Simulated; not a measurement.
# C4H10BNO: one molecule under many settings, part 2 of 2

Gaussian basis; the settings change from run to run.

## (7) r2SCAN50/STO-3G

Options: atoms shaken by 0.03 Å, D4 dispersion.

in.yaml reads:

```yaml
crystal:
  periodic: [false, false, false]
  atoms:
    - {symbol: C, position_ang: [2.306147, 0.924862, 0.896299]}
    - {symbol: C, position_ang: [0.970828, 1.664927, 1.072038]}
    - {symbol: N, position_ang: [0.018830, 2.162686, 1.140902]}
    - {symbol: B, position_ang: [-0.760894, -0.897012, -0.255688]}
    - {symbol: C, position_ang: [-0.099055, -0.413445, -1.674146]}
    - {symbol: C, position_ang: [-2.285574, -0.520005, 0.028036]}
    - {symbol: O, position_ang: [0.048475, -1.431945, 0.661745]}
    - {symbol: H, position_ang: [2.141738, -0.125883, 0.827157]}
    - {symbol: H, position_ang: [2.955282, 1.152377, 1.720864]}
    - {symbol: H, position_ang: [2.895892, 1.291338, 0.004360]}
    - {symbol: H, position_ang: [-0.604756, -0.953794, -2.506625]}
    - {symbol: H, position_ang: [-0.293300, 0.579746, -1.862186]}
    - {symbol: H, position_ang: [1.000051, -0.652920, -1.701031]}
    - {symbol: H, position_ang: [-2.905763, -0.584466, -0.893134]}
    - {symbol: H, position_ang: [-2.337759, 0.573732, 0.337946]}
    - {symbol: H, position_ang: [-2.740692, -1.058817, 0.828008]}
    - {symbol: H, position_ang: [-0.452419, -1.684028, 1.430453]}
basis:
  gaussian: {orbitals: STO-3G}
hamiltonian: {xc: {name: r2SCAN50}, dispersion: d4}
```

Launch:

```bash
> dft run in.yaml --threads 4 --pin off --events-out ev --progress --plain --max-ram 11315MiB
```

The program printed (excerpt; [...] marks lines left out):

```text
Functional definition: r2SCAN50
  name "r2SCAN50"
  cite "Bursch, Neugebauer, Ehlert & Grimme, J. Chem. Phys. 156, 134105 (2022) doi:10.1063/5.0086040"
  cite "Furness, Kaplan, Ning, Perdew & Sun, J. Phys. Chem. Lett. 11, 8208 (2020) doi:10.1021/acs.jpclett.0c02405"
  cite "Furness, Kaplan, Ning, Perdew & Sun, J. Phys. Chem. Lett. 11, 9248 (2020) doi:10.1021/acs.jpclett.0c03077"
  parent r2scan
[...]
626 factors; integrals over basis functions are off by at most 9.5e-5 eV
[...]
mean field -8411.25893001 eV, -309.1080643217 hartree, gradient 1.1e-5 eV, S^2 0.000000; 0 other end points of the search recorded, 0 dependent functions left out
reference -8411.25893435 eV, -309.1080644814 hartree; 27, 27 occupied and 18, 18 virtual orbitals, 626 factors
Total energy: -8411.37540720 eV, -309.1123447796 hartree
```

It took 1.5 s on 4 threads of Arm Neoverse V2, shared host.

## (8) BLYP/STO-3G

Set apart from the defaults: charge +1, multiplicity 2, restricted open-shell orbitals, atoms shaken by 0.03 Å, D4 dispersion, relativity set to scalar, the search for lower states set to off.

in.yaml reads:

```yaml
crystal:
  periodic: [false, false, false]
  atoms:
    - {symbol: C, position_ang: [2.335438, 0.909801, 0.897455]}
    - {symbol: C, position_ang: [1.027824, 1.632356, 0.979751]}
    - {symbol: N, position_ang: [0.033901, 2.195646, 1.131441]}
    - {symbol: B, position_ang: [-0.777428, -0.824780, -0.281461]}
    - {symbol: C, position_ang: [-0.100133, -0.397790, -1.634860]}
    - {symbol: C, position_ang: [-2.238746, -0.454349, 0.079130]}
    - {symbol: O, position_ang: [0.025123, -1.432970, 0.665748]}
    - {symbol: H, position_ang: [2.134844, -0.118350, 0.882915]}
    - {symbol: H, position_ang: [2.931851, 1.190660, 1.738533]}
    - {symbol: H, position_ang: [2.790610, 1.260188, 0.018631]}
    - {symbol: H, position_ang: [-0.577667, -1.023415, -2.488010]}
    - {symbol: H, position_ang: [-0.307677, 0.599153, -1.884994]}
    - {symbol: H, position_ang: [0.987522, -0.637478, -1.672971]}
    - {symbol: H, position_ang: [-2.952122, -0.546167, -0.825745]}
    - {symbol: H, position_ang: [-2.316516, 0.568300, 0.306598]}
    - {symbol: H, position_ang: [-2.674962, -1.068949, 0.877344]}
    - {symbol: H, position_ang: [-0.468765, -1.620359, 1.422818]}
basis:
  gaussian: {orbitals: STO-3G}
total_charge: 1
magnetization: {spin_polarized: false, initial_magnetization: 1}
hamiltonian: {xc: {name: BLYP}, dispersion: d4, pseudopotentials: {relativity: scalar}}
scf: {lower_state_search: off}
output: {forces: true}
```

Launched as before.

The program printed (excerpt; [...] marks lines left out):

```text
Functional definition: BLYP
  name "BLYP"
  cite "Becke, Phys. Rev. A 38, 3098 (1988) doi:10.1103/PhysRevA.38.3098"
  cite "Lee, Yang & Parr, Phys. Rev. B 37, 785 (1988) doi:10.1103/PhysRevB.37.785"
[...]
624 factors; integrals over basis functions are off by at most 9.0e-5 eV
[...]
mean field -8406.42586857 eV, -308.9304525898 hartree, gradient 1.5e-6 eV, S^2 0.750000; 0 other end points of the search recorded, 0 dependent functions left out
[...]
reference -8406.42620205 eV, -308.9304648451 hartree; 27, 26 occupied and 18, 19 virtual orbitals, 624 factors
Total energy: -8407.04465754 eV, -308.9531926649 hartree
Relativity: scalar
Atom 0 at     2.335438     0.909801     0.897455 Å, force    -1.729545     1.937935     0.721854 eV/Å
Atom 1 at     1.027824     1.632356     0.979751 Å, force     6.537471    -3.903646    -0.764893 eV/Å
[...]
Atom 9 at     2.790610     1.260188     0.018631 Å, force     1.528455     0.558845    -2.384979 eV/Å
Atom 10 at    -0.577667    -1.023415    -2.488010 Å, force     0.417806     0.709217     1.146663 eV/Å
Atom 11 at    -0.307677     0.599153    -1.884994 Å, force    -0.351050     2.691464    -0.543040 eV/Å
Atom 12 at     0.987522    -0.637478    -1.672971 Å, force     0.016000     0.189671     0.457675 eV/Å
Atom 13 at    -2.952122    -0.546167    -0.825745 Å, force     1.204361    -0.286386     0.800667 eV/Å
Atom 14 at    -2.316516     0.568300     0.306598 Å, force     0.306275     2.833951     1.016615 eV/Å
Atom 15 at    -2.674962    -1.068949     0.877344 Å, force     0.043303    -0.263671     0.558612 eV/Å
Atom 16 at    -0.468765    -1.620359     1.422818 Å, force    -2.910942    -2.070650     6.362169 eV/Å
Dipole moment:    -0.087477    -0.645307     0.007449 e Å
Checks for a lower state left out: stability, starts, cluster_reference, orbital_swaps, neighbouring_geometries, increment
```

It took 1.7 s on 4 threads of Arm Neoverse V2, shared host.

Largest force 8.223 eV/Å.

## (9) PBEsol/aug-pcseg-2

Set apart from the defaults: density fitting with cc-pVTZ-jkfit, D3(BJ) with three-body dispersion.

in.yaml reads:

```yaml
crystal:
  periodic: [false, false, false]
  atoms:
    - {symbol: C, position_ang: [2.322932, 0.949280, 0.892924]}
    - {symbol: C, position_ang: [1.053182, 1.635528, 1.008099]}
    - {symbol: N, position_ang: [0.035653, 2.163201, 1.095035]}
    - {symbol: B, position_ang: [-0.769355, -0.830999, -0.291396]}
    - {symbol: C, position_ang: [-0.103518, -0.447212, -1.659618]}
    - {symbol: C, position_ang: [-2.265405, -0.487738, 0.040973]}
    - {symbol: O, position_ang: [0.024295, -1.472473, 0.622598]}
    - {symbol: H, position_ang: [2.140486, -0.125530, 0.837222]}
    - {symbol: H, position_ang: [2.949356, 1.169042, 1.758648]}
    - {symbol: H, position_ang: [2.841813, 1.272619, -0.010652]}
    - {symbol: H, position_ang: [-0.576417, -1.009637, -2.472820]}
    - {symbol: H, position_ang: [-0.273662, 0.608982, -1.890090]}
    - {symbol: H, position_ang: [0.968994, -0.649746, -1.695570]}
    - {symbol: H, position_ang: [-2.921032, -0.590018, -0.827415]}
    - {symbol: H, position_ang: [-2.305910, 0.567690, 0.337197]}
    - {symbol: H, position_ang: [-2.690094, -1.071352, 0.863617]}
    - {symbol: H, position_ang: [-0.450417, -1.681936, 1.431449]}
basis:
  gaussian: {orbitals: aug-pcseg-2, fitting: {mean_field: cc-pVTZ-jkfit}}
hamiltonian: {xc: {name: PBEsol}, dispersion: d3bjatm}
```

Launched as before.

The program printed:

```text
Functional definition: PBEsol
  name "PBEsol"
  cite "Perdew et al., Phys. Rev. Lett. 100, 136406 (2008) doi:10.1103/PhysRevLett.100.136406"
  cite "Perdew, Burke & Ernzerhof, Phys. Rev. Lett. 77, 3865 (1996) doi:10.1103/PhysRevLett.77.3865"
  parent pbesol
  exchange = pbesol_x
  correlation = pbesol_c
853 factors; integrals over basis functions are off by at most 7.9e-1 eV
mean field evaluation 1: about -8455.2389 eV, gradient 1.1e2 eV
mean field evaluation 2: about -8402.2146 eV, gradient 1.8e2 eV
mean field evaluation 4: about -8481.5030 eV, gradient 2.9e1 eV
mean field evaluation 8: about -8483.2481 eV, gradient 2.0e-1 eV
mean field evaluation 16: about -8483.2472 eV, gradient 2.2e-4 eV
mean field -8483.24715340 eV, -311.7535827358 hartree, gradient 5.9e-5 eV, S^2 0.000000; 0 other end points of the search recorded, 0 dependent functions left out
reference -8483.24723437 eV, -311.7535857117 hartree; 27, 27 occupied and 525, 525 virtual orbitals, 853 factors
Total energy: -8483.39142629 eV, -311.7588846670 hartree
```

Wall time 10 s (4 threads of Arm Neoverse V2, shared host); peak memory 1.2 GiB.

## (10) wPBEh/def2-TZVPP

Set apart from the defaults: charge -1, multiplicity 2.

in.yaml, as its differences from that of step 9:

```diff
@@ -21,3 +21,6 @@
 basis:
-  gaussian: {orbitals: aug-pcseg-2, fitting: {mean_field: cc-pVTZ-jkfit}}
-hamiltonian: {xc: {name: PBEsol}, dispersion: d3bjatm}
+  gaussian: {orbitals: def2-TZVPP}
+total_charge: -1
+magnetization: {spin_polarized: true, initial_magnetization: 1}
+hamiltonian: {xc: {name: wPBEh}}
+output: {forces: true}
```

The command is unchanged.

The program printed (excerpt; [...] marks lines left out):

```text
Functional definition: wPBEh
  name "wPBEh"
  cite "Heyd, Scuseria & Ernzerhof, J. Chem. Phys. 118, 8207 (2003) doi:10.1063/1.1564060"
  cite "Krukau, Vydrov, Izmaylov & Scuseria, J. Chem. Phys. 125, 224106 (2006) doi:10.1063/1.2404663"
  cite "Heyd & Scuseria, J. Chem. Phys. 120, 7274 (2004) doi:10.1063/1.1668634"
  cite "Ernzerhof & Perdew, J. Chem. Phys. 109, 3313 (1998) doi:10.1063/1.476928"
  cite "Perdew, Burke & Ernzerhof, Phys. Rev. Lett. 77, 3865 (1996) doi:10.1103/PhysRevLett.77.3865"
  parent pbe
[...]
1785 factors; their error is unknown
144 factors; integrals over basis functions are off by at most 2.9e-7 eV
[...]
mean field -8518.15904020 eV, -313.0365709117 hartree, gradient 1.9e-5 eV, S^2 0.750684; 8 other end points of the search recorded, 0 dependent functions left out
[...]
Atom 7 at     2.140486    -0.125530     0.837222 Å, force    -0.033650    -0.263139     0.010261 eV/Å
Atom 8 at     2.949356     1.169042     1.758648 Å, force     0.001972     0.032911     0.051895 eV/Å
Atom 9 at     2.841813     1.272619    -0.010652 Å, force     0.178423     0.120560    -0.365120 eV/Å
Atom 10 at    -0.576417    -1.009637    -2.472820 Å, force    -0.046896    -0.061008    -0.000620 eV/Å
Atom 11 at    -0.273662     0.608982    -1.890090 Å, force     0.013434     0.259796    -0.061569 eV/Å
Atom 12 at     0.968994    -0.649746    -1.695570 Å, force     0.077170     0.003997     0.030626 eV/Å
Atom 13 at    -2.921032    -0.590018    -0.827415 Å, force    -0.035788    -0.067964    -0.106546 eV/Å
Atom 14 at    -2.305910     0.567690     0.337197 Å, force     0.014747     0.226723     0.061242 eV/Å
Atom 15 at    -2.690094    -1.071352     0.863617 Å, force     0.093405    -0.045179    -0.014086 eV/Å
Atom 16 at    -0.450417    -1.681936     1.431449 Å, force    -0.329651    -0.160988     0.651560 eV/Å
Dipole moment:     0.462637     0.150009     0.110659 e Å
```

It took 44 s on 4 threads of Arm Neoverse V2, shared host; peak memory 1.9 GiB.

Largest force 0.751 eV/Å, ⟨S²⟩ 0.751.

## (11) All runs side by side

```
                level  charge  multiplicity  geometry  functions  energy (eV)   time
      SVWN5/def2-TZVP       1             2   relaxed        277    -8444.089   15 s
 CAM-B3LYP/def2-mTZVP       1             2   relaxed        168    -8513.942  5.5 s
     B97/x2c-TZVPPall      -1             2   relaxed        357    -8528.826   64 s
    wPBEh/def2-mTZVPP       0             1   relaxed        193    -8519.530  4.6 s
rPW86-PBE/aug-pcseg-2       0             1   relaxed        552    -8548.808   56 s
      r2SCAN50/STO-3G       0             1    shaken         45    -8411.375  1.5 s
          BLYP/STO-3G       1             2    shaken         45    -8407.045  1.7 s
   PBEsol/aug-pcseg-2       0             1   relaxed        552    -8483.391   10 s
     wPBEh/def2-TZVPP      -1             2   relaxed        357    -8518.159   44 s
```

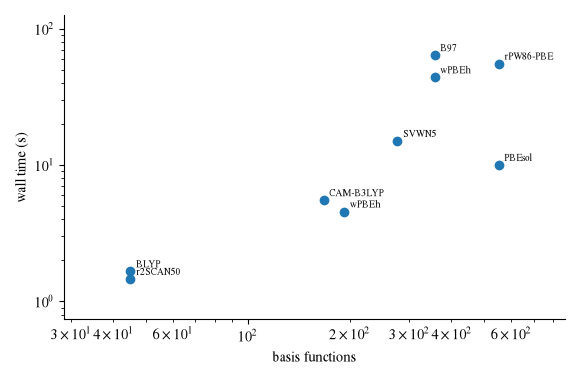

Wall time against the number of basis functions (shared host).

## (12) Outcome

This closing draws on all 2 parts.

| quantity | value |
| --- | --- |
| runs | 9 |
| quickest | r2SCAN50/STO-3G, 1.5 s |
| slowest | B97/x2c-TZVPPall, 64 s |
| spread of total energies, same state and geometry | 65.4 eV |
| dipole, same state and geometry | 2.71 to 2.73 D |

What this shows: B97/x2c-TZVPPall took 44 times as long as r2SCAN50/STO-3G. The jobs differ in tasks and options as well as level. Total energies at one charge and spin differ by 65 eV between levels, so only differences within one level mean anything. At the PBE0-D4/def2-TZVP geometry and in the same state, the sound runs without point charges leave forces up to 1.32 eV/Å (rPW86-PBE/aug-pcseg-2).
